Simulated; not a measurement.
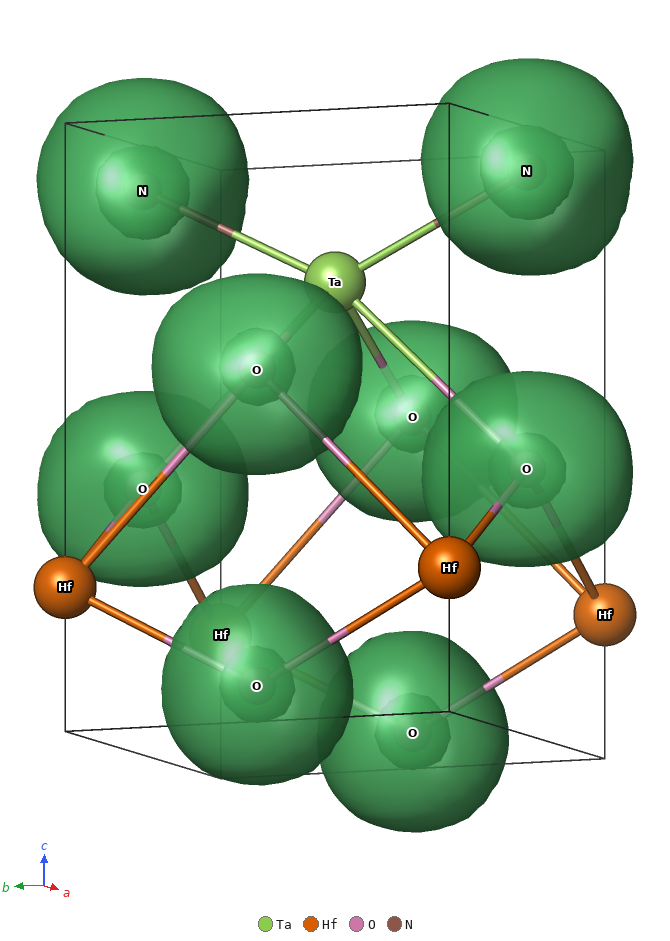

*HfTaNO$_{3}$. Isosurface of the ELF at 0.65 (green), seen at an oblique angle. Only the valence region is drawn (cores and ρ < 0.01 e/Å³ removed). Sticks mark near contacts.*

Space group Pmm2; a structure from a database of computed crystals, not necessarily the ambient phase; computed pressure about −7 GPa in this cell.

Level of theory: Kohn-Sham DFT of a periodic cell, PBEsol, built-in PAW.

Core electrons are frozen (PAW), and the valence fields are smoothed inside the atomic spheres.

```
Ta Hf O N
1.0
     3.52345    0.00000    0.00000
     0.00000    3.58959    0.00000
     0.00000    0.00000    5.29425
Ta Hf O N
1 1 3 1
Direct
  0.50000 0.50000 0.76079
  0.00000 0.00000 0.23666
  0.00000 0.50000 0.05866
  0.50000 0.00000 0.43781
  0.00000 0.50000 0.57844
  0.50000 0.00000 0.92763
```

**What do the ELF domains correspond to?**

The surface consists of one region wrapped around N (its valence shell) and three regions wrapped around O (the valence shell of each), counted in one cell of 6 atoms. Regions shared between cells count once. Profiles from the grid: Ta–N (2.00 Å): the ELF peaks at about 0.85 in the valence shell of N, 0.6 Å from its nucleus, and is about 0.35 at the midpoint. Ta–O (2.01 Å): the ELF peaks at about 0.85 in the valence shell of O, 0.6 Å from its nucleus, and drops to about 0.25 between the two atoms (no localised pair shows between them).

**Does the calculation give a band gap?**

It is gapped, with a Kohn–Sham gap of 1.8 eV on the k-point mesh (the band edges may lie off the mesh, which would make the gap smaller).

The PBEsol relaxation behind this (6 atoms in its input) took 11 s (wall time) on 2 threads of AMD EPYC 9R45 (Zen 5), with a peak memory of 0.47 GiB. The command was `dft run input.yaml --threads 2 --pin off --max-ram 5632MiB --backend cpu --events-out ev --progress --plain --runs-dir out`. The host was shared, so the time is rough. The program was a development build.
